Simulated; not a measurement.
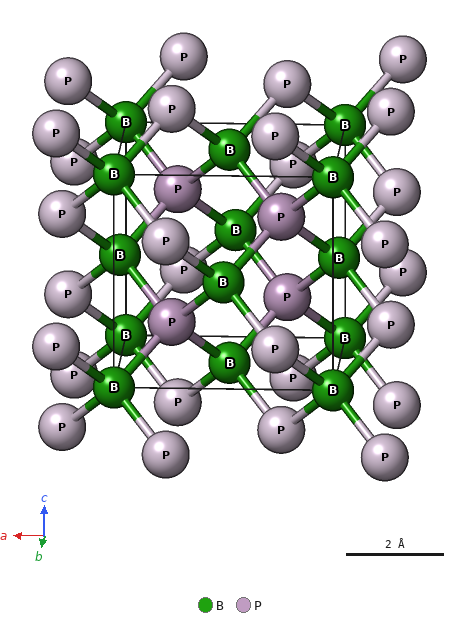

The structure (ball-and-stick view of the cell 4 times as large as that of the calculation, set on its symmetry axes, seen at an oblique angle; neighbours outside the cell are drawn fainter). Near neighbours in the crystal (not all of them lie inside the picture): B has 4 P at 1.97 Å; P has 4 B at 1.97 Å.

# Optical-spectrum calculation of BP

System: BP (F-43m, 2 atoms in the cell).
Method: DFT PBE, scalar-relativistic, plane waves, PAW, no spin polarisation.

The structure derives from an entry of the Crystallography Open Database. It belongs to a series of runs on one base structure; here: independent-particle dielectric function.

The program's output
```
Warning: checkpoint.read: basis.xc_grid differs: saved 2, current 1 (points along each axis for each point of the dense box; where the key is left out runs that use forces, runs that use the stress, dielectric runs by a finite field, finite-displacement phonons, runs of phonons.displacement_patterns under a GGA or a meta-GGA, phonons by method: dfpt, dielectric runs by the response, runs on support functions, runs on PAW files under a meta-GGA or a hybrid on one, runs at kind: all_electron or under a hybrid on a GGA, runs under a text's formulas of a gradient, and runs on PAW files that evaluate rPW86 or Becke's exchange or LYP's correlation can take a finer level, which can go by the root key accuracy; a number is taken as typed: the saved number, typed, holds this deck to the state's level, where the deck is accepted there); the SCF iterates at this deck's level from the saved density; a trajectory continued from that state goes on on another energy surface; basis.xc_grid: 2, typed and accepted, keeps it on the saved one
scf.n_extra_bands = 12 over 4 filled bands (N_el = 8.0): the run solves 16 bands
Engine: dft, aarch64-unknown-linux-gnu
Pseudopotentials: kind: paw
Pseudopotential: B, paw, valence charge 3, recommended cutoff 420 eV (normal), B.paw
Pseudopotential: P, paw, valence charge 5, recommended cutoff 420 eV (normal), P.paw
Functional definition: PBE
  parameter kappa = 0.804
  parameter beta = 0.06672455060314922
  exchange = pbe_x(kappa = kappa, mu = beta*pi^2/3)
  correlation = pbe_c(beta = beta)
Crystal: 2 atoms, lattice volume = 23.524 Å³
Basis set: ecut = 420 eV, 459 PW (Γ)
Bands: 16, of which v1, the nominal top of the filled ones, is band 4 counted from 1 (3 counted from 0)
Symmetry: 24 space group operations
Space group: F-43m (ITA 216), of the structure as read, at distance tolerance 2.9e-5 Å
k-points: 47 of 1000 (time reversal used)
Non-local potential: B, projectors of the file, l = 0: 2, l = 1: 2, l = 2: 1
Non-local potential: P, projectors of the file, l = 0: 2, l = 1: 2, l = 2: 2
PAW form: soft (Blöchl's): semilocal exchange-correlation on the pseudo side does not see the compensation charge
PAW one-centre angular grid: B, 110 points (default); XC on 64 Gauss nodes
PAW one-centre angular grid: P, 110 points (default); XC on 64 Gauss nodes
Initial density: read from a saved state, or passed on in memory by an earlier SCF of this step, an earlier step, the calling program or the single point that the run made first
Initial wavefunctions: pseudopotential atomic-orbital guess
Functional: x = pbe(κ = 0.804, μ = 0.2195149727645171), c = pbe(β = 0.06672455060314922)
iter 1 solved again at ethr=1.09e-6 eV; its pass at ethr=3.10e-3 eV (dr2=8.70e-5 eV) is discarded
SCF iter   1: F=—  HF=-912.447003 eV  |F-HF|=—  |Δ(HF+E_count)|=         —  Δρ=5.69e-7  dr2=3.12e-11  ethr=1.09e-6  ⟨swp⟩=4.1  Hψ=7485  notcnv=0
eigensolver tolerance schedule: the retry pair's looser diagonalisation over-reported the residual by 2786189.01 of it (diagonalisation noise at an unbounded share of the residual, at the tolerance the schedule requests for it); recorded, not acted on — ethr = c·dr2/N_el stays at c = 1.0e-1
preconditioner: auto → none  [insulator: Δε(μ)=1.253 eV  Ē_g=21.165 eV  σ=0.010 eV  W_gap=1.00  n_scr=0 (ndim 8)  ℏωp=21.7 eV  f_vac=0.000  D(μ)=0.00/eV (n_scr^D=0)  ε∞_Penn≈2.0]
SCF iter   2: F=—  HF=-912.447002 eV  |F-HF|=—  |Δ(HF+E_count)|=   5.41e-7  Δρ=2.74e-7  dr2=7.98e-12  ethr=1.00e-12  ⟨swp⟩=2.5  Hψ=3420  notcnv=0
SCF iter   3: F=-912.447002 eV  HF=-912.447002 eV  |F-HF|=1.02e-12  |Δ(HF+E_count)|=  9.32e-12  Δρ=1.55e-7  dr2=1.82e-12  ethr=1.00e-12  ⟨swp⟩=1.0  Hψ=1732  notcnv=0
SCF 1 converged in 3 iterations: F = -912.447002 eV  dr2 = 1.82e-12
  greatest PAW one-centre occupation: 0.774 electrons in one spin orbital (limit 2), on the P atom at site 1 (counted from 0), in its partial waves of l = 0
NSCF: frozen V_eff on 145 k-points
Optics k sum: 0 of 145 k-points
Optics k sum: 8 of 145 k-points
Optics k sum: 15 of 145 k-points
Optics k sum: 22 of 145 k-points
Optics k sum: 29 of 145 k-points
Optics k sum: 37 of 145 k-points
Optics k sum: 44 of 145 k-points
Optics k sum: 51 of 145 k-points
Optics k sum: 58 of 145 k-points
Optics k sum: 66 of 145 k-points
Optics k sum: 73 of 145 k-points
Optics k sum: 80 of 145 k-points
Optics k sum: 87 of 145 k-points
Optics k sum: 95 of 145 k-points
Optics k sum: 102 of 145 k-points
Optics k sum: 109 of 145 k-points
Optics k sum: 116 of 145 k-points
Optics k sum: 124 of 145 k-points
Optics k sum: 131 of 145 k-points
Optics k sum: 138 of 145 k-points
Optics k sum: 145 of 145 k-points
Optics k sum: 0 of 145 k-points
Optics k sum: 8 of 145 k-points
Optics k sum: 15 of 145 k-points
Optics k sum: 22 of 145 k-points
Optics k sum: 29 of 145 k-points
Optics k sum: 37 of 145 k-points
Optics k sum: 44 of 145 k-points
Optics k sum: 51 of 145 k-points
Optics k sum: 58 of 145 k-points
Optics k sum: 66 of 145 k-points
Optics k sum: 73 of 145 k-points
Optics k sum: 80 of 145 k-points
Optics k sum: 87 of 145 k-points
Optics k sum: 95 of 145 k-points
Optics k sum: 102 of 145 k-points
Optics k sum: 109 of 145 k-points
Optics k sum: 116 of 145 k-points
Optics k sum: 124 of 145 k-points
Optics k sum: 131 of 145 k-points
Optics k sum: 138 of 145 k-points
Optics k sum: 145 of 145 k-points
SCF converged after 3 iterations
Free energy (F): -912.447002 eV
Harris-Foulkes:  -912.447002 eV  (|F-HF|=1.02e-12)
Internal energy: -912.447002 eV  (E = F + TS)
E sigma→0 (E₀):  -912.447002 eV
Fermi energy:    9.797205 eV
--- Per-component energies (eV) ---
  E_band       = 21.647137
  E_kinetic    = 121.356097
  E_local      = -68.394474  (includes V_loc(G=0)·N_el)
  E_nonlocal   = 44.982206
  E_hartree    = 17.138922
  E_xc         = -94.744296
  E_vxc        = -100.381927  (∫ρ·V_xc dr)
  E_paw        = -647.945548  (= ΣΔE_a)
  E_vpaw       = -10.192612  (= ΣTr[D̂ρ^β])
  E_aug_tail   = 0.000000  (compensation charges beyond the density's cutoff)
  E_ewald      = -284.839911
  E_smearing   = -0.000000  (= −TS)
  E_closure    = 0.000000  (closes the sum)
  Σ components = -912.447002   (vs F -912.447002, Δ=0.00e0)
--- Band table (eV; the first three rows and the last of 47) ---
  k-point 0: bands = ["-6.2248", "9.1709", "9.1709", "9.1709", "12.5649", "12.5649", "12.5649", "16.4384", "20.6367", "21.1674", "21.1674", "24.8006", "24.8006", "24.8006", "30.6278", "39.3709"]
  k-point 1: bands = ["-6.0458", "7.8758", "8.8786", "8.8786", "12.9690", "12.9690", "12.9911", "16.9669", "20.5127", "20.5127", "21.2019", "24.4017", "26.0330", "26.0330", "31.6097", "38.3928"]
  k-point 2: bands = ["-5.5156", "5.5453", "8.3230", "8.3230", "13.1736", "13.6833", "13.6833", "18.1593", "19.9304", "19.9304", "22.0581", "24.5751", "28.3759", "28.3759", "33.4134", "36.5971"]
  k-point 46: bands = ["-1.1673", "1.0756", "3.6824", "3.8525", "13.7730", "14.5620", "17.3574", "17.8005", "21.9096", "25.1859", "25.4540", "29.6286", "31.0195", "32.7345", "34.1276", "34.7572"]
```

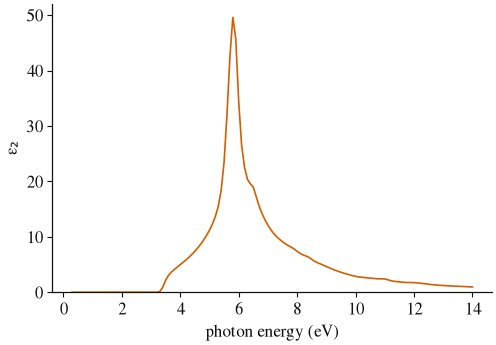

Imaginary part of the dielectric function from interband transitions of independent particles (the three axes agree). Its largest value, about 50, is at 5.8 eV.

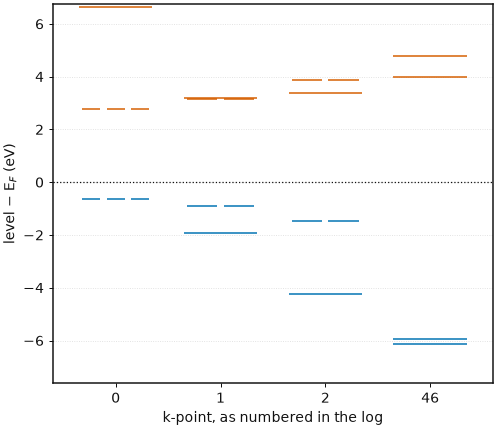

Kohn–Sham levels near the Fermi level (dotted) at the few k-points that the log prints; levels within 0.02 eV of each other stand side by side. Among these points the highest filled and lowest empty levels are 3.39 eV apart; the gap on the full mesh, 1.25 eV, has an edge at a point that isn't printed.

The run was set up as follows.

Input
```yaml
crystal:
  lattice:
    - [0.0, 2.2741906187, 2.2741906187]
    - [2.2741906187, 0.0, 2.2741906187]
    - [2.2741906187, 2.2741906187, 0.0]
  atoms:
    - { symbol: B, position: [0.0, 0.0, 0.0] }
    - { symbol: P, position: [0.75, 0.75, 0.75] }
basis:
  ecutwfc: 420
kpoints:
  mp_grid: { grid: [10, 10, 10] }
hamiltonian:
  xc: pbe
scf:
  occupations: { method: gaussian, width: 0.01 }
  n_extra_bands: 12
output:
  eigenvalues: true
  optics: { e_range: [0, 14], sigma: 0.1, nscf_kmesh: { grid: [16, 16, 16] } }
checkpoint:
  read: start.run
  write: ck
  compress: false
  write_wavefunctions: false
  write_every: 100000
```

Run as:
```bash
dft run input.yaml --threads 1 --pin off --max-ram 3072MiB --backend cpu --events-out ev --progress --plain --runs-dir out
```

Key numbers

- outcome: converged
- space group (tolerance 0.01 Å): F-43m (216)
- electrons treated: 8
- free energy: −912.4470 eV
- Fermi energy: 9.797 eV
- gap on the k-point mesh: 1.25 eV
- hardware: 1 thread of Arm Neoverse V1, 24 GiB of memory available, shared host
- wall time: 16 s
- peak memory: 0.51 GiB
